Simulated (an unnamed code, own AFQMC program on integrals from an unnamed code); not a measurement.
**GeH− (singlet): quantum Monte Carlo beside coupled cluster at distance Ge1–H2 = 2.269 Å, aug-cc-pVDZ**

Aim: compute GeH− (singlet) with auxiliary-field quantum Monte Carlo on the same integrals as coupled cluster, and set the energies side by side.

Method: aug-cc-pVDZ, frozen cores; program: unnamed code, Gaussian basis, and an in-house AFQMC program on its integrals; all values are calculated.

Plan: Full CI; CCSD(T) on RHF; PBE (unrestricted); Full CI; CCSDT(Q) on RHF; r2SCAN (unrestricted); PBE0 (unrestricted); CCSDTQ on RHF; B3LYP (unrestricted); wB97M-V (unrestricted); B2PLYP (unrestricted); Phaseless AFQMC, CISD trial on RHF; Phaseless AFQMC, CID trial on RHF; Phaseless AFQMC, single-determinant trial on RHF; UHF; CCSD(T) on UHF; Full CI in the symmetry of the determinant; CCSDT(Q) on UHF; CCSDTQ on UHF; Phaseless AFQMC, CISD trial on UHF; Phaseless AFQMC, CID trial on UHF.

10 further runs of the same task are left out: 10 that didn't finish.

### Step 1. The system

The geometry derives from a PBE0/def2-TZVPD stationary point (not a proven minimum). One bond is set to the value named and the two fragments are kept rigid. No spin-orbit coupling is included. The filled d shell of Ge may be among the frozen orbitals whatever the setting's name suggests; the logs give the count.

2 atoms, charge -1, spin multiplicity 1.

Atoms are counted from 1 here; the program's logs count them from 0.

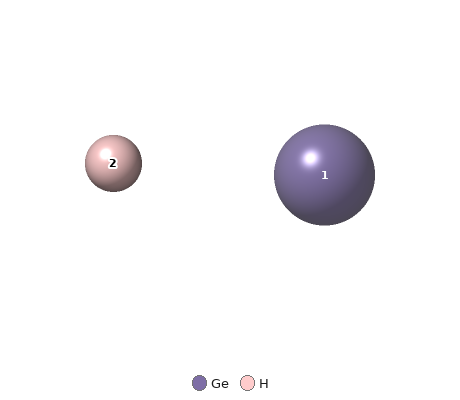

The geometry (germanium purple, hydrogen pink); atoms are numbered from 1 in the order of the file.

Geometry (Å):

```xyz
2
charge -1, multiplicity 1
Ge    0.0000    0.0000    0.0000
H     0.0000    0.0000    2.2690
```

### Step 2. Full CI

in.yaml

```yaml
crystal:
  periodic: [false, false, false]
  atoms:
    - {symbol: Ge, position_ang: [0.000000, 0.000000, 0.000000]}
    - {symbol: H, position_ang: [0.000000, 0.000000, 2.269000]}
basis:
  gaussian: {orbitals: aug-cc-pVDZ}
total_charge: -1
correlation: {method: fci, electrons: outside_noble_gas}
```

Started as:

```console
$ dft run in.yaml --threads 1 --pin off --events-out ev --progress --plain --max-ram 16896MiB --backend cuda --devices 0, --max-vram 18GiB
```

What it wrote (excerpt; [...] marks lines left out):

```text
Functional definition: HF
  name "HF"
  cite "Fock, Z. Phys. 61, 126 (1930) doi:10.1007/BF01340294"
  parent pbe
[...]
795 factors; integrals over basis functions are off by at most 1.7e-7 eV
[...]
mean field -56485.51176712 eV, -2075.8042701867 hartree, gradient 1.6e-6 eV, S^2 0.000000; 7 other end points of the search recorded, 0 dependent functions left out; unrestricted orbitals would lower it
unrestricted determinant -56486.58271766 eV, -2075.8436268932 hartree, S^2 1.0287
14 core orbitals not correlated: weight in the atoms' cores, before any rotation towards them, 1.000 or more for the frozen orbitals, at most 0.000 for the correlated occupied ones
reference -56485.51176712 eV, -2075.8042701867 hartree; 3, 3 occupied and 28, 28 virtual orbitals, 795 factors
state -56489.10565586 eV, -2075.9363431618 hartree
Total energy: -56489.10565586 eV, -2075.9363431618 hartree
```

It took 5.5 s on 1 × NVIDIA H100 80GB HBM3 with 1 thread of AMD EPYC 7R13 (Zen 3), shared host; peak host memory 1.5 GiB.

From the report: 5,065,957 determinants, symmetry A1.

### Step 3. CCSD(T) on RHF

in.yaml: that of step 2 with these lines changed.

```diff
@@ -8,2 +8,3 @@
 total_charge: -1
-correlation: {method: fci, electrons: outside_noble_gas}
+magnetization: {spin_polarized: false}
+correlation: {method: ccsd_t, electrons: outside_noble_gas, hamiltonian_folder: ham}
```

Same command.

What it wrote (excerpt; [...] marks lines left out):

```text
Functional definition: HF
  name "HF"
  cite "Fock, Z. Phys. 61, 126 (1930) doi:10.1007/BF01340294"
  parent pbe
[...]
493 factors; integrals over basis functions are off by at most 8.1e-4 eV
[...]
mean field -56485.51176224 eV, -2075.8042700074 hartree, gradient 1.5e-6 eV, S^2 0.000000; 7 other end points of the search recorded, 0 dependent functions left out; unrestricted orbitals would lower it
[...]
reference -56485.51176224 eV, -2075.8042700074 hartree; 3, 3 occupied and 28, 28 virtual orbitals, 493 factors
second order -2.45314754 eV of doubles, -0.00000000 eV of singles
cycle   1  -3.25543215 eV  change   -1.6e-3 eV  update   7.8e-3
[...]
cycle  10  -3.27063583 eV  change   -1.9e-6 eV  update   6.4e-6
perturbative correction -0.15585573 eV, -0.0057275924 hartree
Total energy: -56488.93825380 eV, -2075.9301912495 hartree
```

Run time: 2.6 s. Hardware: 1 × NVIDIA H100 80GB HBM3 with 1 thread of AMD EPYC 7R13 (Zen 3), shared host; peak host memory 1.5 GiB.

From the report: correlation -3.4265 eV; T1 0.024; largest double amplitude 0.18.

This run also writes the integrals to the folder ham.

### Step 4. PBE (unrestricted)

in.yaml: that of step 3 with these lines changed.

```diff
@@ -8,3 +8,4 @@
 total_charge: -1
-magnetization: {spin_polarized: false}
-correlation: {method: ccsd_t, electrons: outside_noble_gas, hamiltonian_folder: ham}
+magnetization: {spin_polarized: true, initial_magnetization: 0}
+hamiltonian: {xc: {name: PBE}}
+output: {orbitals: {seedname: orbitals}}
```

Started as:

```console
$ dft run in.yaml --threads 1 --pin off --events-out ev --progress --plain --max-ram 5632MiB --backend cpu
```

What it wrote (excerpt; [...] marks lines left out):

```text
Functional definition: PBE
  name "PBE"
  cite "Perdew, Burke & Ernzerhof, Phys. Rev. Lett. 77, 3865 (1996) doi:10.1103/PhysRevLett.77.3865"
  parent pbe
[...]
503 factors; their error is unknown
[...]
mean field -56523.17027812 eV, -2077.1881949400 hartree, gradient 1.3e-5 eV, S^2 1.004862; 10 other end points of the search recorded, 0 dependent functions left out
reference -56523.17030995 eV, -2077.1881961098 hartree; 17, 17 occupied and 28, 28 virtual orbitals, 503 factors
Total energy: -56523.17030995 eV, -2077.1881961098 hartree
```

It took 3.7 s on 1 thread of AMD EPYC 7R13 (Zen 3), shared host; peak memory 1.5 GiB.

From the report: ⟨S²⟩ of the determinant 1.005 (pure singlet: 0.00). The determinant is far from a pure spin state, so its energy mixes those of several spin states (harmless only where they are near-degenerate, as at dissociation).

### Step 5. Full CI

in.yaml

```yaml
hamiltonian:
  integrals:
    folder: ../ham
correlation: {method: fci}
```

Started as:

```console
$ dft run in.yaml --threads 1 --pin off --events-out ev --progress --plain --max-ram 16896MiB --backend cuda --devices 0, --max-vram 18GiB
```

What it wrote:

```text
Functional definition: HF
  name "HF"
  cite "Fock, Z. Phys. 61, 126 (1930) doi:10.1007/BF01340294"
  parent pbe
  exchange = exact_x
  correlation = 0
reference -56485.51176224 eV, -2075.8042700074 hartree; 3, 3 occupied and 28, 28 virtual orbitals, 493 factors
state -56489.10565167 eV, -2075.9363430078 hartree
Total energy: -56489.10565167 eV, -2075.9363430078 hartree
```

It took 4.8 s on 1 × NVIDIA H100 80GB HBM3 with 1 thread of AMD EPYC 7R13 (Zen 3), shared host; peak host memory 1.5 GiB.

From the report: 5,065,957 determinants.

### Step 6. CCSDT(Q) on RHF

in.yaml

```yaml
crystal:
  periodic: [false, false, false]
  atoms:
    - {symbol: Ge, position_ang: [0.000000, 0.000000, 0.000000]}
    - {symbol: H, position_ang: [0.000000, 0.000000, 2.269000]}
basis:
  gaussian: {orbitals: aug-cc-pVDZ}
total_charge: -1
magnetization: {spin_polarized: false}
correlation: {method: ccsdt_q, electrons: outside_noble_gas}
```

The command is unchanged.

What it wrote (excerpt; [...] marks lines left out):

```text
Functional definition: HF
  name "HF"
  cite "Fock, Z. Phys. 61, 126 (1930) doi:10.1007/BF01340294"
  parent pbe
[...]
795 factors; integrals over basis functions are off by at most 1.7e-7 eV
[...]
mean field -56485.51176712 eV, -2075.8042701867 hartree, gradient 1.6e-6 eV, S^2 0.000000; 7 other end points of the search recorded, 0 dependent functions left out; unrestricted orbitals would lower it
[...]
reference -56485.51176712 eV, -2075.8042701867 hartree; 3, 3 occupied and 28, 28 virtual orbitals, 795 factors
second order -2.45315328 eV of doubles, -0.00000000 eV of singles
cycle   1  -2.95506643 eV  change   -5.0e-1 eV  update   8.8e-2
[...]
cycle  25  -3.56089123 eV  change    2.4e-7 eV  update   9.9e-8
perturbative correction -0.03925468 eV, -0.0014425827 hartree
WARN: these amplitudes may be one of several solutions (largest doubles amplitude 0.63, level shift 0.00 eV)
Total energy: -56489.11191303 eV, -2075.9365731085 hartree
```

Wall time 3.2 s (1 × NVIDIA H100 80GB HBM3 with 1 thread of AMD EPYC 7R13 (Zen 3), shared host); peak host memory 1.5 GiB.

From the report: correlation -3.6001 eV; T1 0.023; largest double amplitude 0.63. The report flags that the cluster equations may have other roots.

### Step 7. r2SCAN (unrestricted)

in.yaml: that of step 6 with these lines changed.

```diff
@@ -8,3 +8,3 @@
 total_charge: -1
-magnetization: {spin_polarized: false}
-correlation: {method: ccsdt_q, electrons: outside_noble_gas}
+magnetization: {spin_polarized: true, initial_magnetization: 0}
+hamiltonian: {xc: {name: r2SCAN}}
```

Started as:

```console
$ dft run in.yaml --threads 1 --pin off --events-out ev --progress --plain --max-ram 5632MiB --backend cpu
```

What it wrote (excerpt; [...] marks lines left out):

```text
Functional definition: r2SCAN
  name "r2SCAN"
  cite "Furness, Kaplan, Ning, Perdew & Sun, J. Phys. Chem. Lett. 11, 8208 (2020) doi:10.1021/acs.jpclett.0c02405"
  cite "Furness, Kaplan, Ning, Perdew & Sun, J. Phys. Chem. Lett. 11, 9248 (2020) doi:10.1021/acs.jpclett.0c03077"
  parent r2scan
[...]
503 factors; their error is unknown
[...]
mean field -56531.39152517 eV, -2077.4903201966 hartree, gradient 1.7e-5 eV, S^2 1.012323; 8 other end points of the search recorded, 0 dependent functions left out
reference -56531.39157537 eV, -2077.4903220412 hartree; 17, 17 occupied and 28, 28 virtual orbitals, 503 factors
Total energy: -56531.39157537 eV, -2077.4903220412 hartree
```

Wall time 8 s (1 thread of AMD EPYC 7R13 (Zen 3), shared host); peak memory 1.5 GiB.

From the report: ⟨S²⟩ of the determinant 1.012 (pure singlet: 0.00). The determinant is far from a pure spin state, so its energy mixes those of several spin states (harmless only where they are near-degenerate, as at dissociation).

### Step 8. PBE0 (unrestricted)

in.yaml: that of step 7 with these lines changed.

```diff
@@ -9,2 +9,3 @@
 magnetization: {spin_polarized: true, initial_magnetization: 0}
-hamiltonian: {xc: {name: r2SCAN}}
+hamiltonian: {xc: {name: PBE0}}
+output: {orbitals: {seedname: orbitals}}
```

Launched as before.

What it wrote (excerpt; [...] marks lines left out):

```text
Functional definition: PBE0
  name "PBE0"
  cite "Adamo & Barone, J. Chem. Phys. 110, 6158 (1999) doi:10.1063/1.478522"
  cite "Perdew, Burke & Ernzerhof, Phys. Rev. Lett. 77, 3865 (1996) doi:10.1103/PhysRevLett.77.3865"
  parent pbe
[...]
493 factors; integrals over basis functions are off by at most 8.1e-4 eV
[...]
mean field -56524.50571783 eV, -2077.2372714442 hartree, gradient 3.8e-5 eV, S^2 1.008232; 4 other end points of the search recorded, 0 dependent functions left out
reference -56524.50574249 eV, -2077.2372723504 hartree; 17, 17 occupied and 28, 28 virtual orbitals, 493 factors
Total energy: -56524.50574249 eV, -2077.2372723504 hartree
```

Wall time 2.4 s (1 thread of AMD EPYC 7R13 (Zen 3), shared host); peak memory 1.5 GiB.

From the report: ⟨S²⟩ of the determinant 1.008 (pure singlet: 0.00). The determinant is far from a pure spin state, so its energy mixes those of several spin states (harmless only where they are near-degenerate, as at dissociation).

### Step 9. CCSDTQ on RHF

in.yaml

```yaml
crystal:
  periodic: [false, false, false]
  atoms:
    - {symbol: Ge, position_ang: [0.000000, 0.000000, 0.000000]}
    - {symbol: H, position_ang: [0.000000, 0.000000, 2.269000]}
basis:
  gaussian: {orbitals: aug-cc-pVDZ}
total_charge: -1
magnetization: {spin_polarized: false}
correlation: {method: ccsdtq, electrons: outside_noble_gas}
```

Started as:

```console
$ dft run in.yaml --threads 1 --pin off --events-out ev --progress --plain --max-ram 16896MiB --backend cuda --devices 0, --max-vram 18GiB
```

What it wrote (excerpt; [...] marks lines left out):

```text
Functional definition: HF
  name "HF"
  cite "Fock, Z. Phys. 61, 126 (1930) doi:10.1007/BF01340294"
  parent pbe
[...]
795 factors; integrals over basis functions are off by at most 1.7e-7 eV
[...]
mean field -56485.51176712 eV, -2075.8042701867 hartree, gradient 1.6e-6 eV, S^2 0.000000; 7 other end points of the search recorded, 0 dependent functions left out; unrestricted orbitals would lower it
[...]
reference -56485.51176712 eV, -2075.8042701867 hartree; 3, 3 occupied and 28, 28 virtual orbitals, 795 factors
second order -2.45315328 eV of doubles, -0.00000000 eV of singles
cycle   1  -2.95506643 eV  change   -5.0e-1 eV  update   8.8e-2
[...]
cycle  27  -3.59250586 eV  change   -2.4e-7 eV  update   2.3e-7
WARN: these amplitudes may be one of several solutions (largest doubles amplitude 0.70, level shift 0.00 eV)
Total energy: -56489.10427298 eV, -2075.9362923419 hartree
```

Wall time 4.9 s (1 × NVIDIA H100 80GB HBM3 with 1 thread of AMD EPYC 7R13 (Zen 3), shared host); peak host memory 1.5 GiB.

From the report: correlation -3.5925 eV; T1 0.023; largest double amplitude 0.70. The report flags that the cluster equations may have other roots.

### Step 10. B3LYP (unrestricted)

in.yaml: that of step 9 with these lines changed.

```diff
@@ -8,3 +8,3 @@
 total_charge: -1
-magnetization: {spin_polarized: false}
-correlation: {method: ccsdtq, electrons: outside_noble_gas}
+magnetization: {spin_polarized: true, initial_magnetization: 0}
+hamiltonian: {xc: {name: B3LYP}}
```

Started as:

```console
$ dft run in.yaml --threads 1 --pin off --events-out ev --progress --plain --max-ram 5632MiB --backend cpu
```

What it wrote (excerpt; [...] marks lines left out):

```text
Functional definition: B3LYP
  name "B3LYP"
  cite "Stephens, Devlin, Chabalowski & Frisch, J. Phys. Chem. 98, 11623 (1994) doi:10.1021/j100096a001"
  cite "Becke, Phys. Rev. A 38, 3098 (1988) doi:10.1103/PhysRevA.38.3098"
  cite "Lee, Yang & Parr, Phys. Rev. B 37, 785 (1988) doi:10.1103/PhysRevB.37.785"
  cite "Vosko, Wilk & Nusair, Can. J. Phys. 58, 1200 (1980) doi:10.1139/p80-159"
[...]
493 factors; integrals over basis functions are off by at most 8.1e-4 eV
[...]
mean field -56533.20139087 eV, -2077.5568315341 hartree, gradient 2.4e-5 eV, S^2 1.005197; 6 other end points of the search recorded, 0 dependent functions left out
reference -56533.20155114 eV, -2077.5568374240 hartree; 17, 17 occupied and 28, 28 virtual orbitals, 493 factors
Total energy: -56533.20155114 eV, -2077.5568374240 hartree
```

It took 3.9 s on 1 thread of AMD EPYC 7R13 (Zen 3), shared host; peak memory 1.5 GiB.

From the report: ⟨S²⟩ of the determinant 1.005 (pure singlet: 0.00). The determinant is far from a pure spin state, so its energy mixes those of several spin states (harmless only where they are near-degenerate, as at dissociation).

### Step 11. wB97M-V (unrestricted)

in.yaml: that of step 10 with these lines changed.

```diff
@@ -9,2 +9,3 @@
 magnetization: {spin_polarized: true, initial_magnetization: 0}
-hamiltonian: {xc: {name: B3LYP}}
+hamiltonian: {xc: {name: wB97M-V}}
+output: {orbitals: {seedname: orbitals}}
```

Same command.

What it wrote (excerpt; [...] marks lines left out):

```text
Functional definition: wB97M-V
  name "wB97M-V"
  cite "Mardirossian & Head-Gordon, J. Chem. Phys. 144, 214110 (2016) doi:10.1063/1.4952647"
  cite "Becke, J. Chem. Phys. 107, 8554 (1997) doi:10.1063/1.475007"
  cite "Vydrov & Van Voorhis, J. Chem. Phys. 133, 244103 (2010) doi:10.1063/1.3521275"
  # Of w^i u^j: cxij and so on, Table III.
[...]
  gx(w, u) = 1 - cx + cx01*u + cx10*w
[...]
493 factors; integrals over basis functions are off by at most 8.1e-4 eV
171 factors; integrals over basis functions are off by at most 4.2e-5 eV
[...]
mean field -56528.39606320 eV, -2077.3802389995 hartree, gradient 4.9e-6 eV, S^2 1.005505; 4 other end points of the search recorded, 0 dependent functions left out
reference -56528.39609166 eV, -2077.3802400456 hartree; 17, 17 occupied and 28, 28 virtual orbitals, 493 factors
Total energy: -56528.39609166 eV, -2077.3802400456 hartree
```

It took 7 s on 1 thread of AMD EPYC 7R13 (Zen 3), shared host; peak memory 1.5 GiB.

From the report: ⟨S²⟩ of the determinant 1.006 (pure singlet: 0.00). The determinant is far from a pure spin state, so its energy mixes those of several spin states (harmless only where they are near-degenerate, as at dissociation).

[end of part 1 of 3]
